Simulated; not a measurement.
**Geometry relaxation, with input and output: CH$_{2}$InNS**

CH$_{2}$InNS (InH2(NCS)), computed with RKS r2SCAN-D4/def2-SVP.

The geometry: GFN2-xTB start. Figures and captions count atoms from 1; the log counts them from 0 in places.

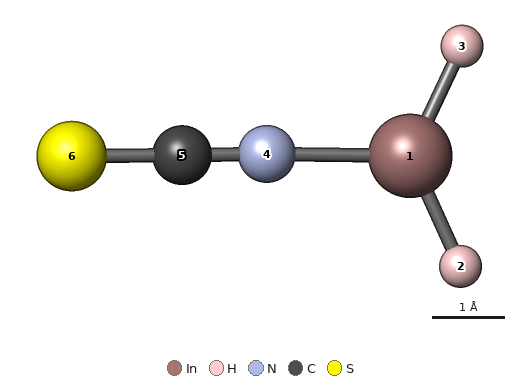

*The starting structure (ball-and-stick view, seen on its broad side; atoms are numbered from 1 in the order of the input). Sticks mark near contacts.*

### Input
```yaml
crystal:
  periodic: [false, false, false]
  atoms:
    - {symbol: In, position_ang: [0.710570, 1.239030, 0.004920]}
    - {symbol: H, position_ang: [2.399110, 1.088060, 0.052710]}
    - {symbol: H, position_ang: [-0.257470, 2.630040, -0.028350]}
    - {symbol: N, position_ang: [-0.311820, -0.501710, -0.025170]}
    - {symbol: C, position_ang: [-0.890200, -1.548270, -0.009960]}
    - {symbol: S, position_ang: [-1.650190, -2.907140, 0.005850]}
basis:
  gaussian: {orbitals: def2-SVP}
hamiltonian: {xc: r2scan, dispersion: d4}
scf: {omitted_lower_state_checks: [starts]}
output: {orbitals: {seedname: orbitals}}
relax: {f_tol: 0.02, max_steps: 100}
```

Run as:
```bash
dft run in.yaml --threads 4 --pin off --events-out ev --progress --plain --max-ram 3916MiB
```

### Log
```
Functional definition: r2SCAN
  name "r2SCAN"
  cite "Furness, Kaplan, Ning, Perdew & Sun, J. Phys. Chem. Lett. 11, 8208 (2020) doi:10.1021/acs.jpclett.0c02405"
  cite "Furness, Kaplan, Ning, Perdew & Sun, J. Phys. Chem. Lett. 11, 9248 (2020) doi:10.1021/acs.jpclett.0c03077"
  parent r2scan
  parameter k0 = 0.174
  parameter k1 = 0.065
  parameter a1 = 4.9479
  exchange = r2scan_x(k0 = k0, k1 = k1, a1 = a1)
  correlation = r2scan_c
these checks for a lower state are left out or cut short: starts
967 factors; their error is unknown
mean field evaluation 1: about -18554.2202 eV, gradient 6.1e1 eV
mean field evaluation 2: about -18495.9253 eV, gradient 1.4e2 eV
mean field evaluation 4: about -18562.6785 eV, gradient 6.9e0 eV
mean field evaluation 8: about -18562.8098 eV, gradient 1.3e-1 eV
mean field evaluation 16: about -18562.7725 eV, gradient 1.6e-4 eV
mean field -18562.77247426 eV, -682.1693061300 hartree, gradient 2.0e-5 eV, S^2 0.000000; 0 other end points of the search recorded, 0 dependent functions left out
the calculation of the forces begins
reference -18562.77248837 eV, -682.1693066484 hartree; 26, 26 occupied and 56, 56 virtual orbitals, 967 factors
relax step   1: F+E_penalty+E_count = -18562.80477563 eV  Δ(F+E_penalty+E_count) = +0.000e0 eV  max|allowed force component| = 1.257e0 eV/Å  Δτ_max = 0.0000 Å  (28 SCF iters, accepted)
these checks for a lower state are left out or cut short: starts, cluster_reference, orbital_swaps, neighbouring_geometries, increment
967 factors; their error is unknown
mean field -18562.81868745 eV, -682.1710044334 hartree, gradient 2.2e-5 eV, S^2 0.000000; 0 other end points of the search recorded, 0 dependent functions left out
the calculation of the forces begins
reference -18562.81870159 eV, -682.1710049529 hartree; 26, 26 occupied and 56, 56 virtual orbitals, 967 factors
relax step   2: F+E_penalty+E_count = -18562.85081407 eV  Δ(F+E_penalty+E_count) = -4.604e-2 eV  max|allowed force component| = 7.222e-1 eV/Å  Δτ_max = 0.0867 Å  (31 SCF iters, accepted)
these checks for a lower state are left out or cut short: starts, cluster_reference, orbital_swaps, neighbouring_geometries, increment
967 factors; their error is unknown
mean field evaluation 32: about -18562.8288 eV, gradient 1.2e-5 eV
mean field -18562.82882609 eV, -682.1713770215 hartree, gradient 1.2e-5 eV, S^2 0.000000; 0 other end points of the search recorded, 0 dependent functions left out
the calculation of the forces begins
reference -18562.82884028 eV, -682.1713775428 hartree; 26, 26 occupied and 56, 56 virtual orbitals, 967 factors
relax step   3: F+E_penalty+E_count = -18562.86086981 eV  Δ(F+E_penalty+E_count) = -1.006e-2 eV  max|allowed force component| = 2.156e-1 eV/Å  Δτ_max = 0.0187 Å  (31 SCF iters, accepted)
these checks for a lower state are left out or cut short: starts, cluster_reference, orbital_swaps, neighbouring_geometries, increment
967 factors; their error is unknown
mean field -18562.82937406 eV, -682.1713971592 hartree, gradient 1.3e-5 eV, S^2 0.000000; 0 other end points of the search recorded, 0 dependent functions left out
the calculation of the forces begins
reference -18562.82938825 eV, -682.1713976806 hartree; 26, 26 occupied and 56, 56 virtual orbitals, 967 factors
relax step   4: F+E_penalty+E_count = -18562.86144922 eV  Δ(F+E_penalty+E_count) = -5.794e-4 eV  max|allowed force component| = 3.771e-2 eV/Å  Δτ_max = 0.0111 Å  (33 SCF iters, accepted)
these checks for a lower state are left out or cut short: starts, cluster_reference, orbital_swaps, neighbouring_geometries, increment
967 factors; their error is unknown
mean field -18562.82940894 eV, -682.1713984408 hartree, gradient 6.3e-5 eV, S^2 0.000000; 0 other end points of the search recorded, 0 dependent functions left out
the calculation of the forces begins
reference -18562.82942313 eV, -682.1713989622 hartree; 26, 26 occupied and 56, 56 virtual orbitals, 967 factors
relax step   5: F+E_penalty+E_count = -18562.86147896 eV  Δ(F+E_penalty+E_count) = -2.975e-5 eV  max|allowed force component| = 9.529e-3 eV/Å  Δτ_max = 0.0015 Å  (22 SCF iters, accepted)
```

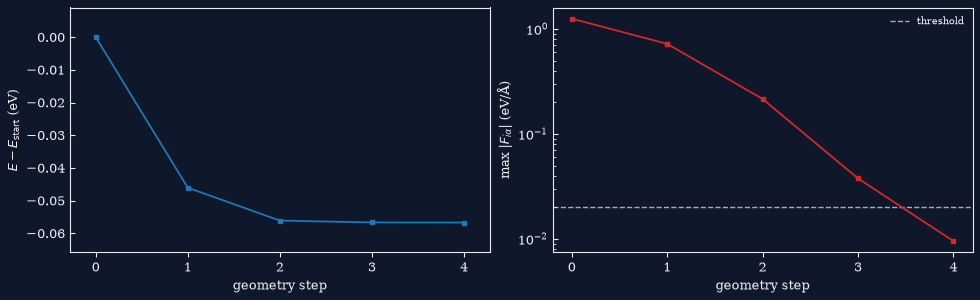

*Progress of the relaxation, step by step (the first geometry is step 0 here and step 1 in the log).*

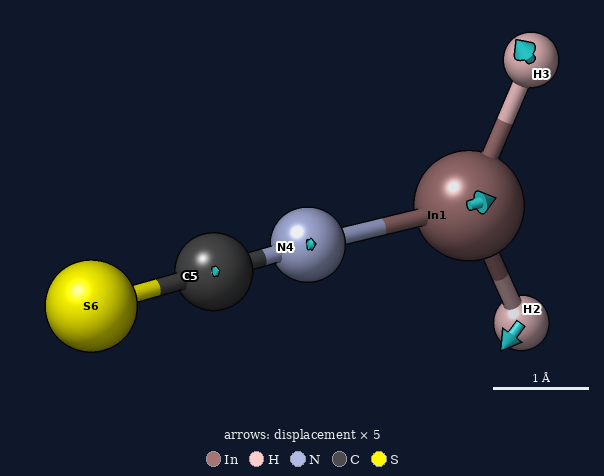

*The starting structure with the displacements as teal arrows, magnified 5 times (ball-and-stick view, seen at a tilt). The two geometries are laid on each other by the best rigid fit.*

The energy falls by 0.057 eV in 4 geometry steps. Largest force component: 1.3 eV/Å at the start, 0.0095 eV/Å at the end. The atom that moves furthest after the best rigid fit is H2 (0.077 Å). By element the largest moves are H 0.077 Å, In 0.070 Å, N 0.021 Å, C 0.016 Å, S 0.015 Å. Among the contacts that change: In1–N4 2.019 → 2.069 Å, C5–S6 1.557 → 1.588 Å, In1–H2 1.696 → 1.704 Å. Among the angles that change: H2–In1–H3 130.0° → 138.7°, H2–In1–N4 115.3° → 110.7°. (Atoms are counted from 1 in the order of the input.)

```
these checks for a lower state are left out or cut short: starts
967 factors; their error is unknown
mean field -18562.82940894 eV, -682.1713984408 hartree, gradient 6.3e-5 eV, S^2 0.000000; 0 other end points of the search recorded, 0 dependent functions left out
the calculation of the forces begins
reference -18562.82942313 eV, -682.1713989622 hartree; 26, 26 occupied and 56, 56 virtual orbitals, 967 factors
Total energy: -18562.86149315 eV, -682.1725775139 hartree
Atom 0 at     0.743868     1.301006     0.005077 Å, force    -0.000825    -0.000084    -0.002571 eV/Å
Atom 1 at     2.422962     1.015118     0.052687 Å, force     0.000109     0.000071    -0.000014 eV/Å
Atom 2 at    -0.328832     2.624114    -0.031504 Å, force    -0.000033     0.000014    -0.000079 eV/Å
Atom 3 at    -0.301032    -0.484781    -0.020397 Å, force     0.005981    -0.001792     0.008688 eV/Å
Atom 4 at    -0.881773    -1.534441    -0.008945 Å, force    -0.009529     0.000570    -0.007065 eV/Å
Atom 5 at    -1.655191    -2.921006     0.003083 Å, force     0.004298     0.001220     0.001040 eV/Å
Dipole moment:     0.487943     0.846707     0.006137 e Å
Checks for a lower state left out: starts
```

### Trajectory as extended XYZ (Å, eV, eV/Å), 5 frames, from step=1 to step=5
```
6
Properties=species:S:1:pos:R:3:forces:R:3 step=1 energy=-18562.80478
In    0.7106    1.2390    0.0049    0.3616   0.6194   0.0048
H     2.3991    1.0881    0.0527    0.1817  -0.1521   0.0063
H    -0.2575    2.6300   -0.0284   -0.2216   0.0998  -0.0061
N    -0.3118   -0.5017   -0.0252   -0.0072  -0.0197  -0.0039
C    -0.8902   -1.5483   -0.0100    0.3807   0.7093  -0.0174
S    -1.6502   -2.9071    0.0059   -0.6952  -1.2567   0.0163
6
Properties=species:S:1:pos:R:3:forces:R:3 step=2 energy=-18562.85081
In    0.7363    1.2884    0.0049    0.1637   0.2751   0.0023
H     2.4335    1.0085    0.0541   -0.1916   0.0426  -0.0061
H    -0.3393    2.6306   -0.0307    0.1290  -0.1447   0.0036
N    -0.3008   -0.4839   -0.0240   -0.1366  -0.2560   0.0090
C    -0.8817   -1.5358   -0.0096    0.3852   0.7222  -0.0173
S    -1.6478   -2.9078    0.0054   -0.3498  -0.6393   0.0085
6
Properties=species:S:1:pos:R:3:forces:R:3 step=3 energy=-18562.86087
In    0.7417    1.2976    0.0053    0.0074   0.0115  -0.0033
H     2.4264    1.0238    0.0532   -0.0390  -0.0082  -0.0008
H    -0.3227    2.6318   -0.0309    0.0113  -0.0379   0.0006
N    -0.3037   -0.4889   -0.0227   -0.0342  -0.0789   0.0114
C    -0.8846   -1.5402   -0.0094    0.1060   0.2156  -0.0101
S    -1.6569   -2.9241    0.0045   -0.0515  -0.1021   0.0022
6
Properties=species:S:1:pos:R:3:forces:R:3 step=4 energy=-18562.86145
In    0.7438    1.3009    0.0051    0.0073   0.0139  -0.0026
H     2.4227    1.0139    0.0529   -0.0002   0.0023   0.0000
H    -0.3298    2.6233   -0.0313    0.0021   0.0011   0.0000
N    -0.3006   -0.4838   -0.0214   -0.0134  -0.0377   0.0092
C    -0.8812   -1.5337   -0.0092   -0.0104   0.0019  -0.0076
S    -1.6549   -2.9206    0.0037    0.0147   0.0186   0.0010
6
Properties=species:S:1:pos:R:3:forces:R:3 step=5 energy=-18562.86148
In    0.7439    1.3010    0.0051   -0.0008  -0.0001  -0.0026
H     2.4230    1.0151    0.0527    0.0001   0.0001   0.0000
H    -0.3288    2.6241   -0.0315    0.0000   0.0000  -0.0001
N    -0.3010   -0.4848   -0.0204    0.0060  -0.0018   0.0087
C    -0.8818   -1.5344   -0.0089   -0.0095   0.0006  -0.0071
S    -1.6552   -2.9210    0.0031    0.0043   0.0012   0.0010
```

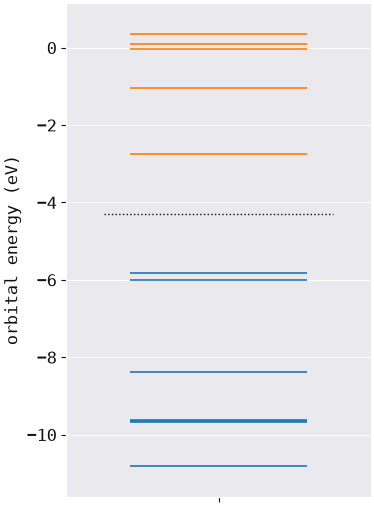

*Orbital energies near the frontier; the dotted line parts filled from empty levels, and levels within 0.02 eV of each other stand side by side.*

Highest filled −5.82 eV, lowest empty −2.75 eV, 3.07 eV apart.

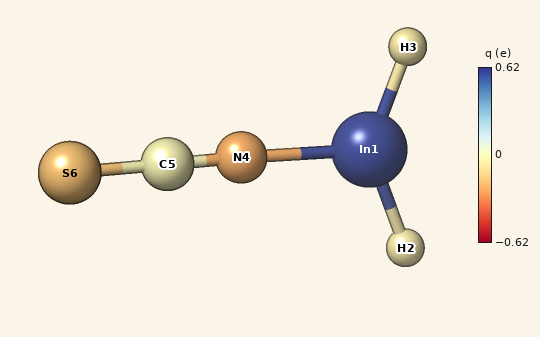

*Mulliken charges, as the colour of each atom (ball-and-stick view, seen at a tilt; atoms are numbered from 1 in the order of the input; Mulliken charges depend strongly on the basis).*

By element: In +0.59, H −0.07, N −0.25, C −0.02 and S −0.18 e.

### Key numbers

| quantity | value |
| --- | --- |
| outcome | converged |
| total energy | −18562.8615 eV |
| mean-field energy | −18562.8294 eV |
| dispersion energy | −0.0321 eV |
| SCF solution under orbital rotations | stable |
| HOMO | −5.82 eV |
| LUMO | −2.75 eV |
| largest force (length of the vector) at the end | 0.012 eV/Å |
| dipole moment | 4.69 D |
| hardware | 4 threads of Arm Neoverse V2, 23 GiB of memory available, shared host |
| wall time | 9 s (CPU time 31 s) |
| peak memory | 0.17 GiB |
